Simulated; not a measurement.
**Run report: CH2ClFOZn, molecular dynamics (part 1 of 3)**

CH2ClFOZn, computed with RKS PBE/def2-SVP.

The geometry comes from this level: PBE0-D4/def2-TZVP. Figures and captions count atoms from 1; the log counts them from 0 in places.

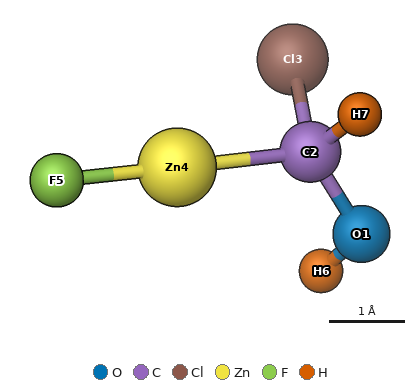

The input geometry (ball-and-stick view, seen at a tilt; atoms are numbered from 1 in the order of the input). Sticks mark near contacts. Bond lengths as drawn: C–Cl 1.84 Å, C–H 1.09 Å, C–O 1.38 Å, C–Zn 1.95 Å, F–Zn 1.75 Å and H–O 0.96 Å.

Key numbers

| quantity | value |
| --- | --- |
| outcome | finished |
| mean temperature over the second half | 774 K |
| trajectory | 50 steps, 25 fs |
| ensemble | nve |
| temperature in the input | 1500 K |
| time step | 0.5 fs |
| potential energy (last step) | −66741.8385 eV |
| SCF solution under orbital rotations (last step) | stable |
| largest force (length of the vector) (last step) | 2.580 eV/Å |
| dipole moment (last step) | 2.75 D |
| hardware | 4 threads of Intel Xeon, 15 GiB of memory available, shared host |
| wall time | 32 s (CPU time 1.9 min) |
| peak memory | 0.17 GiB |

Remarks

So short a trajectory is not equilibrated.

The input
```yaml
crystal:
  periodic: [false, false, false]
  atoms:
    - {symbol: O, position_ang: [-0.232692, -0.261405, 1.555388]}
    - {symbol: C, position_ang: [0.460579, -0.018066, 0.390660]}
    - {symbol: Cl, position_ang: [1.248185, -1.547848, -0.253601]}
    - {symbol: Zn, position_ang: [-0.471861, 0.702999, -1.164206]}
    - {symbol: F, position_ang: [-1.305961, 1.320367, -2.570897]}
    - {symbol: H, position_ang: [-1.005439, -0.803502, 1.374552]}
    - {symbol: H, position_ang: [1.307199, 0.607454, 0.668115]}
basis:
  gaussian: {orbitals: def2-SVP}
hamiltonian: {xc: {name: PBE}}
md: {timestep: 0.5 fs, n_steps: 50, ensemble: nve, temperature: 1500, initial_velocities: maxwell_boltzmann, seed: 65}
```

Run as:
```bash
dft run in.yaml --threads 4 --pin off --events-out ev --progress --plain --max-ram 10444MiB
```

Output
```
Functional definition: PBE
  name "PBE"
  cite "Perdew, Burke & Ernzerhof, Phys. Rev. Lett. 77, 3865 (1996) doi:10.1103/PhysRevLett.77.3865"
  parent pbe
  parameter kappa = 0.804
  parameter beta = 0.06672455060314922
  exchange = pbe_x(kappa = kappa, mu = beta*pi^2/3)
  correlation = pbe_c(beta = beta)
1118 factors; their error is unknown
mean field evaluation 1: about -66731.0979 eV, gradient 8.1e1 eV
mean field evaluation 2: about -66657.5076 eV, gradient 2.1e2 eV
mean field evaluation 4: about -66741.2694 eV, gradient 2.3e1 eV
mean field evaluation 8: about -66742.2212 eV, gradient 1.7e-1 eV
mean field evaluation 16: about -66742.1605 eV, gradient 2.4e-4 eV
mean field -66742.16047746 eV, -2452.7291580856 hartree, gradient 4.6e-5 eV, S^2 0.000000; 0 other end points of the search recorded, 0 dependent functions left out
the calculation of the forces begins
reference -66742.16052598 eV, -2452.7291598687 hartree; 36, 36 occupied and 65, 65 virtual orbitals, 1118 factors
md step     0: t =     0.00 fs  T =  1500.0 K  F+E_penalty+E_count = -66742.16047746 eV  E_kin = 0.969450 eV  conserved = -66741.19102747 eV  (27 SCF iters)
these checks for a lower state are left out or cut short: starts, cluster_reference, orbital_swaps, neighbouring_geometries, increment
1118 factors; their error is unknown
mean field -66742.15983797 eV, -2452.7291345848 hartree, gradient 1.2e-5 eV, S^2 0.000000; 0 other end points of the search recorded, 0 dependent functions left out
the calculation of the forces begins
reference -66742.15988656 eV, -2452.7291363703 hartree; 36, 36 occupied and 65, 65 virtual orbitals, 1118 factors
md step     1: t =     0.50 fs  T =  1498.2 K  F+E_penalty+E_count = -66742.15983797 eV  E_kin = 0.968263 eV  conserved = -66741.19157534 eV  (29 SCF iters)
[... from here on the SCF iterations and repeated set-up lines of each step are left out, up to the last step ...]
md step     2: t =     1.00 fs  T =  1458.4 K  F+E_penalty+E_count = -66742.13416122 eV  E_kin = 0.942542 eV  conserved = -66741.19161943 eV  (29 SCF iters)
md step     3: t =     1.50 fs  T =  1381.3 K  F+E_penalty+E_count = -66742.08396723 eV  E_kin = 0.892735 eV  conserved = -66741.19123242 eV  (29 SCF iters)
md step     4: t =     2.00 fs  T =  1277.1 K  F+E_penalty+E_count = -66742.01603638 eV  E_kin = 0.825390 eV  conserved = -66741.19064666 eV  (29 SCF iters)
md step     5: t =     2.50 fs  T =  1160.4 K  F+E_penalty+E_count = -66741.94004490 eV  E_kin = 0.749978 eV  conserved = -66741.19006740 eV  (29 SCF iters)
md step     6: t =     3.00 fs  T =  1045.7 K  F+E_penalty+E_count = -66741.86546477 eV  E_kin = 0.675854 eV  conserved = -66741.18961105 eV  (30 SCF iters)
md step     7: t =     3.50 fs  T =   944.4 K  F+E_penalty+E_count = -66741.79971986 eV  E_kin = 0.610393 eV  conserved = -66741.18932670 eV  (31 SCF iters)
md step     8: t =     4.00 fs  T =   863.6 K  F+E_penalty+E_count = -66741.74737539 eV  E_kin = 0.558144 eV  conserved = -66741.18923100 eV  (31 SCF iters)
md step     9: t =     4.50 fs  T =   805.4 K  F+E_penalty+E_count = -66741.70985719 eV  E_kin = 0.520527 eV  conserved = -66741.18933039 eV  (31 SCF iters)
md step    10: t =     5.00 fs  T =   767.1 K  F+E_penalty+E_count = -66741.68540430 eV  E_kin = 0.495789 eV  conserved = -66741.18961519 eV  (30 SCF iters)
md step    11: t =     5.50 fs  T =   741.6 K  F+E_penalty+E_count = -66741.66933352 eV  E_kin = 0.479300 eV  conserved = -66741.19003387 eV  (30 SCF iters)
md step    12: t =     6.00 fs  T =   718.8 K  F+E_penalty+E_count = -66741.65501930 eV  E_kin = 0.464568 eV  conserved = -66741.19045158 eV  (30 SCF iters)
md step    13: t =     6.50 fs  T =   689.4 K  F+E_penalty+E_count = -66741.63616752 eV  E_kin = 0.445540 eV  conserved = -66741.19062704 eV  (31 SCF iters)
md step    14: t =     7.00 fs  T =   650.3 K  F+E_penalty+E_count = -66741.61057033 eV  E_kin = 0.420282 eV  conserved = -66741.19028833 eV  (30 SCF iters)
md step    15: t =     7.50 fs  T =   610.5 K  F+E_penalty+E_count = -66741.58396809 eV  E_kin = 0.394583 eV  conserved = -66741.18938464 eV  (30 SCF iters)
md step    16: t =     8.00 fs  T =   590.9 K  F+E_penalty+E_count = -66741.57025071 eV  E_kin = 0.381875 eV  conserved = -66741.18837552 eV  (30 SCF iters)
md step    17: t =     8.50 fs  T =   613.0 K  F+E_penalty+E_count = -66741.58425149 eV  E_kin = 0.396162 eV  conserved = -66741.18808927 eV  (30 SCF iters)
md step    18: t =     9.00 fs  T =   682.1 K  F+E_penalty+E_count = -66741.62981808 eV  E_kin = 0.440856 eV  conserved = -66741.18896255 eV  (29 SCF iters)
md step    19: t =     9.50 fs  T =   778.9 K  F+E_penalty+E_count = -66741.69387600 eV  E_kin = 0.503379 eV  conserved = -66741.19049700 eV  (30 SCF iters)
md step    20: t =    10.00 fs  T =   869.4 K  F+E_penalty+E_count = -66741.75364684 eV  E_kin = 0.561907 eV  conserved = -66741.19173997 eV  (30 SCF iters)
md step    21: t =    10.50 fs  T =   925.7 K  F+E_penalty+E_count = -66741.79039439 eV  E_kin = 0.598257 eV  conserved = -66741.19213778 eV  (30 SCF iters)
md step    22: t =    11.00 fs  T =   937.7 K  F+E_penalty+E_count = -66741.79782321 eV  E_kin = 0.606053 eV  conserved = -66741.19177070 eV  (29 SCF iters)
md step    23: t =    11.50 fs  T =   913.4 K  F+E_penalty+E_count = -66741.78135027 eV  E_kin = 0.590326 eV  conserved = -66741.19102404 eV  (30 SCF iters)
md step    24: t =    12.00 fs  T =   870.0 K  F+E_penalty+E_count = -66741.75252659 eV  E_kin = 0.562272 eV  conserved = -66741.19025438 eV  (30 SCF iters)
md step    25: t =    12.50 fs  T =   826.0 K  F+E_penalty+E_count = -66741.72353999 eV  E_kin = 0.533874 eV  conserved = -66741.18966632 eV  (29 SCF iters)
md step    26: t =    13.00 fs  T =   796.1 K  F+E_penalty+E_count = -66741.70385253 eV  E_kin = 0.514517 eV  conserved = -66741.18933513 eV  (29 SCF iters)
md step    27: t =    13.50 fs  T =   788.4 K  F+E_penalty+E_count = -66741.69882665 eV  E_kin = 0.509559 eV  conserved = -66741.18926750 eV  (29 SCF iters)
md step    28: t =    14.00 fs  T =   804.6 K  F+E_penalty+E_count = -66741.70947671 eV  E_kin = 0.520023 eV  conserved = -66741.18945369 eV  (30 SCF iters)
md step    29: t =    14.50 fs  T =   839.7 K  F+E_penalty+E_count = -66741.73257694 eV  E_kin = 0.542689 eV  conserved = -66741.18988836 eV  (29 SCF iters)
md step    30: t =    15.00 fs  T =   882.4 K  F+E_penalty+E_count = -66741.76082380 eV  E_kin = 0.570275 eV  conserved = -66741.19054858 eV  (29 SCF iters)
md step    31: t =    15.50 fs  T =   916.1 K  F+E_penalty+E_count = -66741.78340287 eV  E_kin = 0.592080 eV  conserved = -66741.19132329 eV  (29 SCF iters)
md step    32: t =    16.00 fs  T =   922.3 K  F+E_penalty+E_count = -66741.78799819 eV  E_kin = 0.596075 eV  conserved = -66741.19192348 eV  (29 SCF iters)
md step    33: t =    16.50 fs  T =   887.5 K  F+E_penalty+E_count = -66741.76546542 eV  E_kin = 0.573589 eV  conserved = -66741.19187676 eV  (29 SCF iters)
md step    34: t =    17.00 fs  T =   813.9 K  F+E_penalty+E_count = -66741.71687013 eV  E_kin = 0.526054 eV  conserved = -66741.19081624 eV  (29 SCF iters)
md step    35: t =    17.50 fs  T =   726.1 K  F+E_penalty+E_count = -66741.65831990 eV  E_kin = 0.469255 eV  conserved = -66741.18906500 eV  (29 SCF iters)
md step    36: t =    18.00 fs  T =   661.7 K  F+E_penalty+E_count = -66741.61548926 eV  E_kin = 0.427670 eV  conserved = -66741.18781891 eV  (29 SCF iters)
md step    37: t =    18.50 fs  T =   647.1 K  F+E_penalty+E_count = -66741.60631588 eV  E_kin = 0.418200 eV  conserved = -66741.18811616 eV  (29 SCF iters)
md step    38: t =    19.00 fs  T =   676.0 K  F+E_penalty+E_count = -66741.62650596 eV  E_kin = 0.436896 eV  conserved = -66741.18961011 eV  (28 SCF iters)
md step    39: t =    19.50 fs  T =   716.7 K  F+E_penalty+E_count = -66741.65420898 eV  E_kin = 0.463203 eV  conserved = -66741.19100598 eV  (29 SCF iters)
md step    40: t =    20.00 fs  T =   737.7 K  F+E_penalty+E_count = -66741.66823801 eV  E_kin = 0.476777 eV  conserved = -66741.19146125 eV  (29 SCF iters)
md step    41: t =    20.50 fs  T =   726.9 K  F+E_penalty+E_count = -66741.66085603 eV  E_kin = 0.469817 eV  conserved = -66741.19103891 eV  (29 SCF iters)
md step    42: t =    21.00 fs  T =   692.5 K  F+E_penalty+E_count = -66741.63776235 eV  E_kin = 0.447546 eV  conserved = -66741.19021618 eV  (29 SCF iters)
md step    43: t =    21.50 fs  T =   652.9 K  F+E_penalty+E_count = -66741.61136330 eV  E_kin = 0.421956 eV  conserved = -66741.18940738 eV  (29 SCF iters)
md step    44: t =    22.00 fs  T =   627.4 K  F+E_penalty+E_count = -66741.59434154 eV  E_kin = 0.405507 eV  conserved = -66741.18883468 eV  (29 SCF iters)
md step    45: t =    22.50 fs  T =   630.2 K  F+E_penalty+E_count = -66741.59589561 eV  E_kin = 0.407311 eV  conserved = -66741.18858481 eV  (29 SCF iters)
md step    46: t =    23.00 fs  T =   667.5 K  F+E_penalty+E_count = -66741.62009776 eV  E_kin = 0.431414 eV  conserved = -66741.18868355 eV  (30 SCF iters)
md step    47: t =    23.50 fs  T =   736.9 K  F+E_penalty+E_count = -66741.66536484 eV  E_kin = 0.476243 eV  conserved = -66741.18912134 eV  (30 SCF iters)
md step    48: t =    24.00 fs  T =   827.5 K  F+E_penalty+E_count = -66741.72464173 eV  E_kin = 0.534809 eV  conserved = -66741.18983247 eV  (30 SCF iters)
md step    49: t =    24.50 fs  T =   922.1 K  F+E_penalty+E_count = -66741.78658262 eV  E_kin = 0.595939 eV  conserved = -66741.19064392 eV  (30 SCF iters)
these checks for a lower state are left out or cut short: starts, cluster_reference, orbital_swaps, neighbouring_geometries, increment
1118 factors; their error is unknown
mean field -66741.83841715 eV, -2452.7173225873 hartree, gradient 1.1e-5 eV, S^2 0.000000; 0 other end points of the search recorded, 0 dependent functions left out
the calculation of the forces begins
reference -66741.83846801 eV, -2452.7173244563 hartree; 36, 36 occupied and 65, 65 virtual orbitals, 1118 factors
1118 factors; their error is unknown
mean field evaluation 416: about -66741.8976 eV, gradient 1.3e-1 eV
mean field -66741.83841715 eV, -2452.7173225873 hartree, gradient 1.1e-5 eV, S^2 0.000000; 1 other end points of the search recorded, 0 dependent functions left out
the calculation of the forces begins
reference -66741.83846801 eV, -2452.7173244563 hartree; 36, 36 occupied and 65, 65 virtual orbitals, 1118 factors
md step    50: t =    25.00 fs  T =  1001.4 K  F+E_penalty+E_count = -66741.83841715 eV  E_kin = 0.647176 eV  conserved = -66741.19124153 eV  (27 SCF iters)
```

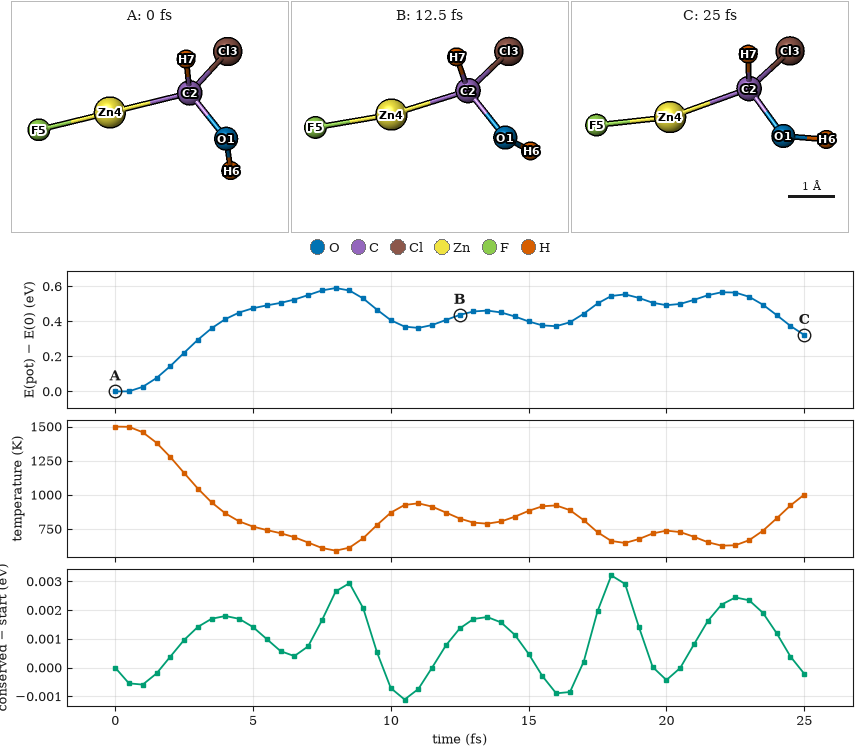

Frames of the molecular dynamics (ball-and-stick, seen at a tilt) above the curves, on which the letters mark them. The trajectory kept here has 51 frames over 25 fs. The temperature starts at 1500 K, ranges from 591 to 1500 K and averages 774 K over the second half. The potential energy ends 0.322 eV above its first value. The conserved quantity stays within 0.0043 eV. After an unweighted best fit of the last frame on the first, the root-mean-square displacement is 0.35 Å, and H6 has moved furthest (0.76 Å).

```
Total energy: -66741.83846801 eV, -2452.7173244563 hartree
Atom 0 at    -0.208053    -0.253678     1.448263 Å, force    -1.984730     0.138514     1.642666 eV/Å
Atom 1 at     0.550078    -0.000678     0.355001 Å, force     0.130231    -0.672872    -0.010600 eV/Å
Atom 2 at     1.267005    -1.587318    -0.223838 Å, force     0.306902    -0.231888    -0.485790 eV/Å
Atom 3 at    -0.551856     0.712227    -1.132204 Å, force     0.490968     0.270594    -0.443327 eV/Å
Atom 4 at    -1.195551     1.362269    -2.653665 Å, force    -0.038024    -0.186685     0.420392 eV/Å
Atom 5 at    -0.133598    -1.111691     1.922636 Å, force     0.622826     0.291829    -0.634474 eV/Å
Atom 6 at     1.423572     0.585600     0.682819 Å, force     0.471828     0.390509    -0.488867 eV/Å
Dipole moment:     0.075340    -0.134404     0.550965 e Å
```

Trajectory as extended XYZ (Å, eV, eV/Å), 51 frames, from step=0 to step=50
```
7
Properties=species:S:1:pos:R:3:forces:R:3 step=0 time_fs=0.0 energy=-66742.16048 temperature=1500.0
O    -0.2327   -0.2614    1.5554    0.4745   0.4748   0.4469
C     0.4606   -0.0181    0.3907   -0.5967  -0.1484   0.0986
Cl    1.2482   -1.5478   -0.2536    0.2502  -0.4470  -0.2906
Zn   -0.4719    0.7030   -1.1642    0.0170   0.0499  -0.0586
F    -1.3060    1.3204   -2.5709   -0.0701   0.0389  -0.1261
H    -1.0054   -0.8035    1.3746   -0.5540  -0.3997  -0.2082
H     1.3072    0.6075    0.6681    0.4791   0.4316   0.1380
7
Properties=species:S:1:pos:R:3:forces:R:3 step=1 time_fs=0.5 energy=-66742.15984 temperature=1498.2
O    -0.2305   -0.2586    1.5561   -0.2192  -0.0785   0.0564
C     0.4606   -0.0205    0.3862   -0.5171  -0.0726   0.1545
Cl    1.2479   -1.5479   -0.2525    0.2642  -0.4667  -0.2837
Zn   -0.4727    0.7026   -1.1620   -0.0877   0.1147  -0.2326
F    -1.3051    1.3224   -2.5756   -0.0059  -0.0059  -0.0119
H    -0.9879   -0.8336    1.3317   -0.0157   0.0261   0.1623
H     1.3007    0.6119    0.6574    0.5816   0.4828   0.1550
```
